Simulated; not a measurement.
# ZrSe₂: zone-centre modes as displacements

ZrSe₂ (space group P3̄m1, No. 164), a = 3.694 Å and c = 5.953 Å. Drawn is one of the zone-centre modes. The arrows give direction and relative size of each atom's displacement. Modes computed with LDA by linear response (a plane-wave cutoff of 420 eV and 15 × 15 × 8 k-points), at the computed lattice constants.

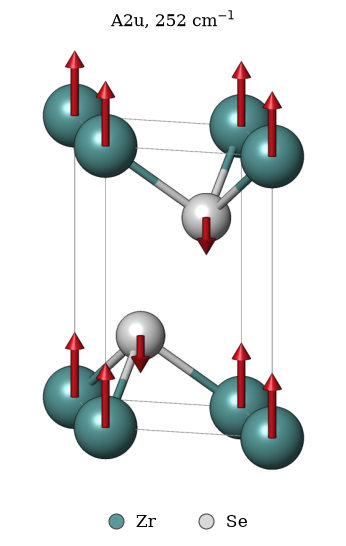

The A2u mode at 252 cm⁻¹: Zr has 63 % of the kinetic energy.

The run (DFPT phonons, LDA, ZrSe2, 3 atoms, k-mesh 15×15×8, cutoff 420 eV) took 69 s on 8 threads of Arm Neoverse V2, shared host.
